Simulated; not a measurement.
**C₂H₄BNO: a spread of methods and bases**

Aim: run C₂H₄BNO under a spread of inputs, and see what each costs and gives.

Program: an electronic-structure code, Gaussian basis. Level of theory: the settings change from run to run. These are calculated values, not measurements.

## (1) The geometry

An earlier PBE0-D4 in a triple-zeta def2 set relaxation fixed the geometry.

SMILES `B1C=NCO1`, 9 atoms, charge 0, spin multiplicity 1.

Atoms are counted from 1 here; the program's logs count them from 0.

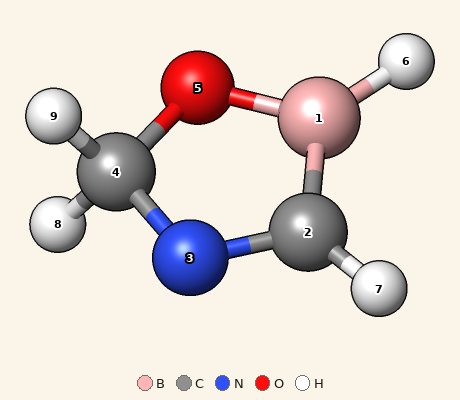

The geometry (boron pink, carbon grey, nitrogen blue, oxygen red, hydrogen white); atoms are numbered from 1 in the order of the file.

## (2) B2GP-PLYP/def2-TZVPP

Set apart from the defaults: atoms shaken by 0.15 Å, the search for lower states set to full.

File in.yaml:

```yaml
crystal:
  periodic: [false, false, false]
  atoms:
    - {symbol: B, position_ang: [-0.215787, 0.982470, -0.500851]}
    - {symbol: C, position_ang: [1.010604, 0.280761, -0.456990]}
    - {symbol: N, position_ang: [0.630764, -0.716061, 0.267154]}
    - {symbol: C, position_ang: [-0.415108, -0.714578, 0.603607]}
    - {symbol: O, position_ang: [-1.031414, 0.384258, -0.185567]}
    - {symbol: H, position_ang: [-0.388283, 2.043483, -1.145255]}
    - {symbol: H, position_ang: [2.000910, 0.280702, -0.626327]}
    - {symbol: H, position_ang: [-1.174739, -1.768818, 0.031987]}
    - {symbol: H, position_ang: [-0.687722, -0.689695, 1.798083]}
basis:
  gaussian: {orbitals: def2-TZVPP}
hamiltonian: {xc: {name: B2GP-PLYP}}
scf: {lower_state_search: full}
output: {forces: true}
```

Launch:

```sh
$ dft run in.yaml --threads 2 --pin off --events-out ev --progress --plain --max-ram 4352MiB
```

What it wrote:

```text
Functional definition: B2GP-PLYP
  name "B2GP-PLYP"
  cite "Karton, Tarnopolsky, Lamère, Schatz & Martin, J. Phys. Chem. A 112, 12868 (2008) doi:10.1021/jp801805p"
  cite "Becke, Phys. Rev. A 38, 3098 (1988) doi:10.1103/PhysRevA.38.3098"
  cite "Lee, Yang & Parr, Phys. Rev. B 37, 785 (1988) doi:10.1103/PhysRevB.37.785"
  parameter a = 0.65
  parameter c = 0.36
  exchange = (1 - a)*b88_x + a*exact_x
  correlation = (1 - c)*lyp_c + c*(mp2_os + mp2_ss)
1280 factors; integrals over basis functions are off by at most 1.1e-3 eV
mean field evaluation 1: about -6322.8737 eV, gradient 6.0e1 eV
mean field evaluation 2: about -6323.1537 eV, gradient 6.0e1 eV
mean field evaluation 4: about -6330.4215 eV, gradient 4.8e0 eV
mean field evaluation 8: about -6330.4905 eV, gradient 6.0e-1 eV
mean field evaluation 16: about -6330.4918 eV, gradient 8.7e-4 eV
mean field -6330.49181587 eV, -232.6412832717 hartree, gradient 6.1e-6 eV, S^2 0.000000; 0 other end points of the search recorded, 0 dependent functions left out
5 core orbitals not correlated: weight in the atoms' cores, before any rotation towards them, 1.000 or more for the frozen orbitals, at most 0.000 for the correlated occupied ones
reference -6330.49193281 eV, -232.6412875692 hartree; 13, 13 occupied and 193, 193 virtual orbitals, 1280 factors
second order -26.55947957 eV of doubles, -0.00000000 eV of singles
the calculation of the forces begins
Total energy: -6340.05334545 eV, -232.9926630030 hartree
Atom 0 at    -0.215787     0.982470    -0.500851 Å, force    18.159105    22.182704   -13.462156 eV/Å
Atom 1 at     1.010604     0.280761    -0.456990 Å, force     3.037629    -2.734028     1.956399 eV/Å
Atom 2 at     0.630764    -0.716061     0.267154 Å, force    25.130479    -2.337498    -5.322854 eV/Å
Atom 3 at    -0.415108    -0.714578     0.603607 Å, force   -25.757225    -5.174358     7.331442 eV/Å
Atom 4 at    -1.031414     0.384258    -0.185567 Å, force   -26.145534   -14.757783    11.244584 eV/Å
Atom 5 at    -0.388283     2.043483    -1.145255 Å, force     0.192172    -0.529952     0.628028 eV/Å
Atom 6 at     2.000910     0.280702    -0.626327 Å, force     3.127551     0.611078    -1.253713 eV/Å
Atom 7 at    -1.174739    -1.768818     0.031987 Å, force     1.981221     2.576890     2.031298 eV/Å
Atom 8 at    -0.687722    -0.689695     1.798083 Å, force     0.274602     0.162948    -3.153027 eV/Å
Dipole moment:     0.124082    -0.202803     0.250641 e Å
```

Wall time 18 s (2 threads of Arm Neoverse V1, shared host); peak memory 0.68 GiB.

Largest force 32.060 eV/Å, dipole 1.66 D.

## (3) wB97X-V/cc-pVTZ

Options: multiplicity 3, atoms shaken by 0.15 Å.

File in.yaml:

```yaml
crystal:
  periodic: [false, false, false]
  atoms:
    - {symbol: B, position_ang: [0.044008, 0.815348, -0.646556]}
    - {symbol: C, position_ang: [0.959583, 0.256405, -0.536909]}
    - {symbol: N, position_ang: [0.775630, -0.574666, 0.430210]}
    - {symbol: C, position_ang: [-0.818003, -1.053995, 0.747037]}
    - {symbol: O, position_ang: [-1.187692, 0.392665, -0.107688]}
    - {symbol: H, position_ang: [-0.485387, 2.058109, -1.086568]}
    - {symbol: H, position_ang: [2.314270, 0.389044, -0.578289]}
    - {symbol: H, position_ang: [-0.794172, -1.470039, 0.183427]}
    - {symbol: H, position_ang: [-0.819491, -0.507107, 1.741644]}
basis:
  gaussian: {orbitals: cc-pVTZ}
magnetization: {spin_polarized: true, initial_magnetization: 2}
hamiltonian: {xc: {name: wB97X-V}}
```

Same command.

What it wrote:

```text
Functional definition: wB97X-V
  name "wB97X-V"
  cite "Mardirossian & Head-Gordon, Phys. Chem. Chem. Phys. 16, 9904 (2014) doi:10.1039/C3CP54374A"
  cite "Becke, J. Chem. Phys. 107, 8554 (1997) doi:10.1063/1.475007"
  cite "Vydrov & Van Voorhis, J. Chem. Phys. 133, 244103 (2010) doi:10.1063/1.3521275"
  parameter omega = 0.3/bohr
  parameter cx = 0.167
  parameter cx1 = 0.603
  parameter cx2 = 1.194
  parameter css0 = 0.556
  parameter css1 = -0.257
  parameter cos0 = 1.219
  parameter cos1 = -1.850
  parameter b = 6.0
  parameter c = 0.01
  exchange = spin_sum(e_x_unif_sr(omega)*poly(b97_u_x, 1 - cx, cx1, cx2)) + cx*exact_x_sr(omega) + exact_x_lr(omega)
  correlation = spin_sum(e_c_pw_same_spin*poly(b97_u_same, css0, css1))
      + integral(e_c_pw_opposite_spin*poly(b97_u_opposite, cos0, cos1)) + vv10(b, c)
1122 factors; their error is unknown
255 factors; integrals over basis functions are off by at most 1.0e-5 eV
mean field evaluation 1: about -6326.3636 eV, gradient 3.9e1 eV
mean field evaluation 2: about -6325.3031 eV, gradient 4.4e1 eV
mean field evaluation 4: about -6332.6292 eV, gradient 3.1e0 eV
mean field evaluation 8: about -6332.6922 eV, gradient 2.2e-1 eV
mean field evaluation 16: about -6332.6797 eV, gradient 3.8e-3 eV
mean field -6332.67967681 eV, -232.7216856783 hartree, gradient 7.7e-5 eV, S^2 2.011785; 0 other end points of the search recorded, 0 dependent functions left out
reference -6332.67967511 eV, -232.7216856160 hartree; 19, 17 occupied and 187, 189 virtual orbitals, 1122 factors
Total energy: -6332.67967511 eV, -232.7216856160 hartree
```

Wall time 19 s (2 threads of Arm Neoverse V1, shared host); peak memory 0.7 GiB.

⟨S²⟩ 2.012.

## (4) BLYP/aug-pcseg-2

Options: unrestricted orbitals, the search for lower states set to full.

File in.yaml:

```yaml
crystal:
  periodic: [false, false, false]
  atoms:
    - {symbol: B, position_ang: [-0.165242, 1.038705, -0.632156]}
    - {symbol: C, position_ang: [1.142432, 0.226773, -0.330839]}
    - {symbol: N, position_ang: [0.840533, -0.804781, 0.368548]}
    - {symbol: C, position_ang: [-0.568294, -0.801106, 0.593420]}
    - {symbol: O, position_ang: [-1.154017, 0.337030, -0.030063]}
    - {symbol: H, position_ang: [-0.391257, 2.042753, -1.229097]}
    - {symbol: H, position_ang: [2.183274, 0.388225, -0.600519]}
    - {symbol: H, position_ang: [-1.019636, -1.706906, 0.176692]}
    - {symbol: H, position_ang: [-0.779293, -0.766994, 1.666811]}
basis:
  gaussian: {orbitals: aug-pcseg-2}
magnetization: {spin_polarized: true, initial_magnetization: 0}
hamiltonian: {xc: {name: BLYP}}
scf: {lower_state_search: full}
output: {forces: true}
```

Launched as before.

What it wrote:

```text
Functional definition: BLYP
  name "BLYP"
  cite "Becke, Phys. Rev. A 38, 3098 (1988) doi:10.1103/PhysRevA.38.3098"
  cite "Lee, Yang & Parr, Phys. Rev. B 37, 785 (1988) doi:10.1103/PhysRevB.37.785"
  parameter beta = 0.0042
  parameter a = 0.04918
  parameter b = 0.132
  parameter c = 0.2533
  parameter d = 0.349
  exchange = b88_x(beta = beta)
  correlation = lyp_c(a = a, b = b, c = c, d = d)
1223 factors; their error is unknown
mean field evaluation 1: about -6342.6394 eV, gradient 5.0e1 eV
mean field evaluation 2: about -6308.9648 eV, gradient 9.9e1 eV
mean field evaluation 4: about -6352.5973 eV, gradient 1.5e1 eV
mean field evaluation 8: about -6353.5603 eV, gradient 1.4e-1 eV
mean field evaluation 16: about -6353.4989 eV, gradient 8.6e-3 eV
mean field -6353.49890285 eV, -233.4867781235 hartree, gradient 4.7e-5 eV, S^2 0.000000; 0 other end points of the search recorded, 0 dependent functions left out
the calculation of the forces begins
reference -6353.49928888 eV, -233.4867923097 hartree; 18, 18 occupied and 304, 304 virtual orbitals, 1223 factors
Total energy: -6353.49928888 eV, -233.4867923097 hartree
Atom 0 at    -0.165242     1.038705    -0.632156 Å, force     0.288551     0.524138    -0.377077 eV/Å
Atom 1 at     1.142432     0.226773    -0.330839 Å, force     0.341577     0.716464    -0.507085 eV/Å
Atom 2 at     0.840533    -0.804781     0.368548 Å, force     0.400783    -0.861114     0.478495 eV/Å
Atom 3 at    -0.568294    -0.801106     0.593420 Å, force    -0.157229    -0.731001     0.486466 eV/Å
Atom 4 at    -1.154017     0.337030    -0.030063 Å, force    -0.874283     0.467378    -0.153726 eV/Å
Atom 5 at    -0.391257     2.042753    -1.229097 Å, force    -0.003315     0.001752    -0.000569 eV/Å
Atom 6 at     2.183274     0.388225    -0.600519 Å, force     0.151482     0.042526    -0.051263 eV/Å
Atom 7 at    -1.019636    -1.706906     0.176692 Å, force    -0.089382    -0.141608    -0.034940 eV/Å
Atom 8 at    -0.779293    -0.766994     1.666811 Å, force    -0.058182    -0.018535     0.159699 eV/Å
Dipole moment:    -0.032421    -0.000617     0.005616 e Å
```

Wall time 13 s (2 threads of Arm Neoverse V1, shared host); peak memory 0.54 GiB.

Largest force 1.064 eV/Å, dipole 0.16 D, ⟨S²⟩ 0.000.

## (5) B2PLYP/def2-TZVPD

This run has atoms shaken by 0.15 Å.

File in.yaml:

```yaml
crystal:
  periodic: [false, false, false]
  atoms:
    - {symbol: B, position_ang: [-0.121498, 1.091696, -0.713497]}
    - {symbol: C, position_ang: [1.109485, 0.301128, -0.297793]}
    - {symbol: N, position_ang: [0.841049, -0.660964, 0.492742]}
    - {symbol: C, position_ang: [-0.872037, -0.968854, 0.395529]}
    - {symbol: O, position_ang: [-0.695629, 0.279211, 0.068704]}
    - {symbol: H, position_ang: [-0.589259, 1.941303, -1.149546]}
    - {symbol: H, position_ang: [2.248879, 0.495960, -0.595952]}
    - {symbol: H, position_ang: [-1.023314, -1.836470, 0.255292]}
    - {symbol: H, position_ang: [-0.970921, -0.726454, 1.504562]}
basis:
  gaussian: {orbitals: def2-TZVPD}
hamiltonian: {xc: {name: B2PLYP}}
output: {forces: true}
```

Same command.

What it wrote:

```text
Functional definition: B2PLYP
  name "B2PLYP"
  cite "Grimme, J. Chem. Phys. 124, 034108 (2006) doi:10.1063/1.2148954"
  cite "Becke, Phys. Rev. A 38, 3098 (1988) doi:10.1103/PhysRevA.38.3098"
  cite "Lee, Yang & Parr, Phys. Rev. B 37, 785 (1988) doi:10.1103/PhysRevB.37.785"
  parameter a = 0.53
  parameter c = 0.27
  exchange = (1 - a)*b88_x + a*exact_x
  correlation = (1 - c)*lyp_c + c*(mp2_os + mp2_ss)
1487 factors; integrals over basis functions are off by at most 1.2e-3 eV
mean field evaluation 1: about -6327.6037 eV, gradient 5.4e1 eV
mean field evaluation 2: about -6327.7117 eV, gradient 5.4e1 eV
mean field evaluation 4: about -6333.1197 eV, gradient 1.0e1 eV
mean field evaluation 8: about -6333.3313 eV, gradient 3.8e-1 eV
mean field evaluation 16: about -6333.3316 eV, gradient 1.2e-3 eV
mean field -6333.33161935 eV, -232.7456441246 hartree, gradient 1.7e-6 eV, S^2 0.000000; 0 other end points of the search recorded, 0 dependent functions left out
5 core orbitals not correlated: weight in the atoms' cores, before any rotation towards them, 1.000 or more for the frozen orbitals, at most 0.000 for the correlated occupied ones
reference -6333.33178896 eV, -232.7456503579 hartree; 13, 13 occupied and 206, 206 virtual orbitals, 1487 factors
second order -28.87662444 eV of doubles, -0.00000000 eV of singles
the calculation of the forces begins
Total energy: -6341.12847756 eV, -233.0321733791 hartree
Atom 0 at    -0.121498     1.091696    -0.713497 Å, force     2.818914    -1.995434     0.548407 eV/Å
Atom 1 at     1.109485     0.301128    -0.297793 Å, force     7.534123    -0.088654    -1.319809 eV/Å
Atom 2 at     0.841049    -0.660964     0.492742 Å, force     6.123856    -6.217880     0.383461 eV/Å
Atom 3 at    -0.872037    -0.968854     0.395529 Å, force     8.880504    14.221385     9.851932 eV/Å
Atom 4 at    -0.695629     0.279211     0.068704 Å, force   -18.445255     4.273581    -3.542379 eV/Å
Atom 5 at    -0.589259     1.941303    -1.149546 Å, force    -1.299225     3.433003    -1.991283 eV/Å
Atom 6 at     2.248879     0.495960    -0.595952 Å, force    -2.188526    -0.580892     1.298178 eV/Å
Atom 7 at    -1.023314    -1.836470     0.255292 Å, force    -2.737208   -11.189078    -4.563557 eV/Å
Atom 8 at    -0.970921    -0.726454     1.504562 Å, force    -0.687183    -1.856029    -0.664950 eV/Å
Dipole moment:    -0.426520     0.085588    -0.257295 e Å
```

Run time: 29 s. Hardware: 2 threads of Arm Neoverse V1, shared host; peak memory 0.78 GiB.

Largest force 19.447 eV/Å, dipole 2.43 D.

## (6) wB97X-V/x2c-TZVPPall

Options: the search for lower states set to full.

File in.yaml:

```yaml
crystal:
  periodic: [false, false, false]
  atoms:
    - {symbol: B, position_ang: [-0.165242, 1.038705, -0.632156]}
    - {symbol: C, position_ang: [1.142432, 0.226773, -0.330839]}
    - {symbol: N, position_ang: [0.840533, -0.804781, 0.368548]}
    - {symbol: C, position_ang: [-0.568294, -0.801106, 0.593420]}
    - {symbol: O, position_ang: [-1.154017, 0.337030, -0.030063]}
    - {symbol: H, position_ang: [-0.391257, 2.042753, -1.229097]}
    - {symbol: H, position_ang: [2.183274, 0.388225, -0.600519]}
    - {symbol: H, position_ang: [-1.019636, -1.706906, 0.176692]}
    - {symbol: H, position_ang: [-0.779293, -0.766994, 1.666811]}
basis:
  gaussian: {orbitals: x2c-TZVPPall}
hamiltonian: {xc: {name: wB97X-V}}
scf: {lower_state_search: full}
output: {forces: true}
```

Same command.

What it wrote:

```text
Functional definition: wB97X-V
  name "wB97X-V"
  cite "Mardirossian & Head-Gordon, Phys. Chem. Chem. Phys. 16, 9904 (2014) doi:10.1039/C3CP54374A"
  cite "Becke, J. Chem. Phys. 107, 8554 (1997) doi:10.1063/1.475007"
  cite "Vydrov & Van Voorhis, J. Chem. Phys. 133, 244103 (2010) doi:10.1063/1.3521275"
  parameter omega = 0.3/bohr
  parameter cx = 0.167
  parameter cx1 = 0.603
  parameter cx2 = 1.194
  parameter css0 = 0.556
  parameter css1 = -0.257
  parameter cos0 = 1.219
  parameter cos1 = -1.850
  parameter b = 6.0
  parameter c = 0.01
  exchange = spin_sum(e_x_unif_sr(omega)*poly(b97_u_x, 1 - cx, cx1, cx2)) + cx*exact_x_sr(omega) + exact_x_lr(omega)
  correlation = spin_sum(e_c_pw_same_spin*poly(b97_u_same, css0, css1))
      + integral(e_c_pw_opposite_spin*poly(b97_u_opposite, cos0, cos1)) + vv10(b, c)
1072 factors; their error is unknown
265 factors; integrals over basis functions are off by at most 9.2e-6 eV
mean field evaluation 1: about -6353.1070 eV, gradient 4.3e1 eV
mean field evaluation 2: about -6353.9310 eV, gradient 4.1e1 eV
mean field evaluation 4: about -6356.6787 eV, gradient 2.1e0 eV
mean field evaluation 8: about -6356.6984 eV, gradient 5.6e-2 eV
mean field evaluation 16: about -6356.6883 eV, gradient 1.4e-4 eV
mean field -6356.68830286 eV, -233.6039864119 hartree, gradient 5.3e-5 eV, S^2 0.000000; 0 other end points of the search recorded, 0 dependent functions left out
the calculation of the forces begins
reference -6356.68830092 eV, -233.6039863406 hartree; 18, 18 occupied and 193, 193 virtual orbitals, 1072 factors
Total energy: -6356.68830092 eV, -233.6039863406 hartree
Relativity: scalar
Atom 0 at    -0.165242     1.038705    -0.632156 Å, force    -0.058034     0.193384    -0.112538 eV/Å
Atom 1 at     1.142432     0.226773    -0.330839 Å, force     0.205821    -0.060542     0.004940 eV/Å
Atom 2 at     0.840533    -0.804781     0.368548 Å, force     0.318428     0.013408    -0.059874 eV/Å
Atom 3 at    -0.568294    -0.801106     0.593420 Å, force    -0.324055    -0.305834     0.245163 eV/Å
Atom 4 at    -1.154017     0.337030    -0.030063 Å, force    -0.187992     0.102745    -0.034380 eV/Å
Atom 5 at    -0.391257     2.042753    -1.229097 Å, force     0.009447     0.013032    -0.009742 eV/Å
Atom 6 at     2.183274     0.388225    -0.600519 Å, force     0.009713    -0.001482    -0.000643 eV/Å
Atom 7 at    -1.019636    -1.706906     0.176692 Å, force     0.013984     0.024612    -0.013088 eV/Å
Atom 8 at    -0.779293    -0.766994     1.666811 Å, force     0.012688     0.020677    -0.019837 eV/Å
Dipole moment:    -0.005729     0.024460    -0.014508 e Å
```

Wall time 13 s (2 threads of Arm Neoverse V1, shared host); peak memory 0.58 GiB.

Largest force 0.509 eV/Å, dipole 0.14 D.

## (7) r2SCAN50/cc-pVTZ

This run has unrestricted orbitals, density fitting with cc-pVTZ-jkfit, D4 dispersion.

Changes to in.yaml since step 6:

```diff
@@ -13,5 +13,5 @@
 basis:
-  gaussian: {orbitals: x2c-TZVPPall}
-hamiltonian: {xc: {name: wB97X-V}}
-scf: {lower_state_search: full}
+  gaussian: {orbitals: cc-pVTZ, fitting: {mean_field: cc-pVTZ-jkfit}}
+magnetization: {spin_polarized: true, initial_magnetization: 0}
+hamiltonian: {xc: {name: r2SCAN50}, dispersion: d4}
 output: {forces: true}
```

The command is unchanged.

What it wrote:

```text
Functional definition: r2SCAN50
  name "r2SCAN50"
  cite "Bursch, Neugebauer, Ehlert & Grimme, J. Chem. Phys. 156, 134105 (2022) doi:10.1063/5.0086040"
  cite "Furness, Kaplan, Ning, Perdew & Sun, J. Phys. Chem. Lett. 11, 8208 (2020) doi:10.1021/acs.jpclett.0c02405"
  cite "Furness, Kaplan, Ning, Perdew & Sun, J. Phys. Chem. Lett. 11, 9248 (2020) doi:10.1021/acs.jpclett.0c03077"
  parent r2scan
  parameter a = 0.5
  parameter k0 = 0.174
  parameter k1 = 0.065
  parameter a1 = 4.9479
  exchange = (1 - a)*r2scan_x(k0 = k0, k1 = k1, a1 = a1) + a*exact_x
  correlation = r2scan_c
515 factors; integrals over basis functions are off by at most 7.0e-1 eV
mean field evaluation 1: about -6346.9608 eV, gradient 2.8e1 eV
mean field evaluation 2: about -6347.7540 eV, gradient 2.5e1 eV
mean field evaluation 4: about -6349.9780 eV, gradient 1.5e0 eV
mean field evaluation 8: about -6349.9955 eV, gradient 1.6e-1 eV
mean field evaluation 16: about -6349.9956 eV, gradient 3.4e-5 eV
mean field -6349.99555769 eV, -233.3580325635 hartree, gradient 3.4e-5 eV, S^2 0.000000; 1 other end points of the search recorded, 0 dependent functions left out
the calculation of the forces begins
reference -6349.99556465 eV, -233.3580328193 hartree; 18, 18 occupied and 188, 188 virtual orbitals, 515 factors
Total energy: -6350.04578722 eV, -233.3598784645 hartree
Atom 0 at    -0.165242     1.038705    -0.632156 Å, force    -0.410727    -0.194493     0.189027 eV/Å
Atom 1 at     1.142432     0.226773    -0.330839 Å, force     0.029198    -0.631118     0.393339 eV/Å
Atom 2 at     0.840533    -0.804781     0.368548 Å, force    -0.133696     0.840602    -0.508761 eV/Å
Atom 3 at    -0.568294    -0.801106     0.593420 Å, force    -0.197656     0.112322    -0.039004 eV/Å
Atom 4 at    -1.154017     0.337030    -0.030063 Å, force     0.743790    -0.175878    -0.008892 eV/Å
Atom 5 at    -0.391257     2.042753    -1.229097 Å, force     0.074545    -0.202942     0.116003 eV/Å
Atom 6 at     2.183274     0.388225    -0.600519 Å, force    -0.351789    -0.065695     0.098155 eV/Å
Atom 7 at    -1.019636    -1.706906     0.176692 Å, force     0.162509     0.311871     0.123318 eV/Å
Atom 8 at    -0.779293    -0.766994     1.666811 Å, force     0.083826     0.005332    -0.363185 eV/Å
Dipole moment:     0.007118     0.025416    -0.017183 e Å
```

Wall time 11 s (2 threads of Arm Neoverse V1, shared host); peak memory 0.41 GiB.

Largest force 0.992 eV/Å, dipole 0.15 D, ⟨S²⟩ 0.000.

## (8) B97/pcseg-2

Set apart from the defaults: atoms shaken by 0.15 Å.

File in.yaml:

```yaml
crystal:
  periodic: [false, false, false]
  atoms:
    - {symbol: B, position_ang: [-0.257243, 1.180319, -0.371150]}
    - {symbol: C, position_ang: [0.905036, 0.293131, -0.188126]}
    - {symbol: N, position_ang: [0.757937, -0.585169, 0.246038]}
    - {symbol: C, position_ang: [-0.720119, -0.913553, 0.594397]}
    - {symbol: O, position_ang: [-1.091135, 0.360723, 0.269348]}
    - {symbol: H, position_ang: [-0.284990, 2.059064, -0.948929]}
    - {symbol: H, position_ang: [2.223704, 0.563245, -0.514968]}
    - {symbol: H, position_ang: [-1.085432, -1.839740, 0.057489]}
    - {symbol: H, position_ang: [-0.480765, -0.779270, 1.832277]}
basis:
  gaussian: {orbitals: pcseg-2}
hamiltonian: {xc: {name: B97}}
```

The command is unchanged.

What it wrote:

```text
Functional definition: B97
  name "B97"
  cite "Becke, J. Chem. Phys. 107, 8554 (1997) doi:10.1063/1.475007"
  parameter cx = 0.1943
  parameter cx0 = 0.8094
  parameter cx1 = 0.5073
  parameter cx2 = 0.7481
  parameter css0 = 0.1737
  parameter css1 = 2.3487
  parameter css2 = -2.4868
  parameter cos0 = 0.9454
  parameter cos1 = 0.7471
  parameter cos2 = -4.5961
  exchange = spin_sum(e_x_unif_s*poly(b97_u_x, cx0, cx1, cx2)) + cx*exact_x
  correlation = spin_sum(e_c_pw_same_spin*poly(b97_u_same, css0, css1, css2))
      + integral(e_c_pw_opposite_spin*poly(b97_u_opposite, cos0, cos1, cos2))
1012 factors; their error is unknown
mean field evaluation 1: about -6331.9224 eV, gradient 8.1e1 eV
mean field evaluation 2: about -6299.5863 eV, gradient 1.4e2 eV
mean field evaluation 4: about -6344.4336 eV, gradient 1.5e1 eV
mean field evaluation 8: about -6344.8416 eV, gradient 1.8e-1 eV
mean field evaluation 16: about -6344.8157 eV, gradient 6.8e-4 eV
mean field -6344.81566262 eV, -233.1676749307 hartree, gradient 1.5e-5 eV, S^2 0.000000; 0 other end points of the search recorded, 0 dependent functions left out
reference -6344.81569497 eV, -233.1676761197 hartree; 18, 18 occupied and 188, 188 virtual orbitals, 1012 factors
Total energy: -6344.81569497 eV, -233.1676761197 hartree
```

It took 7.5 s on 2 threads of Arm Neoverse V1, shared host; peak memory 0.45 GiB.

(Part 1 of 2 ends here.)
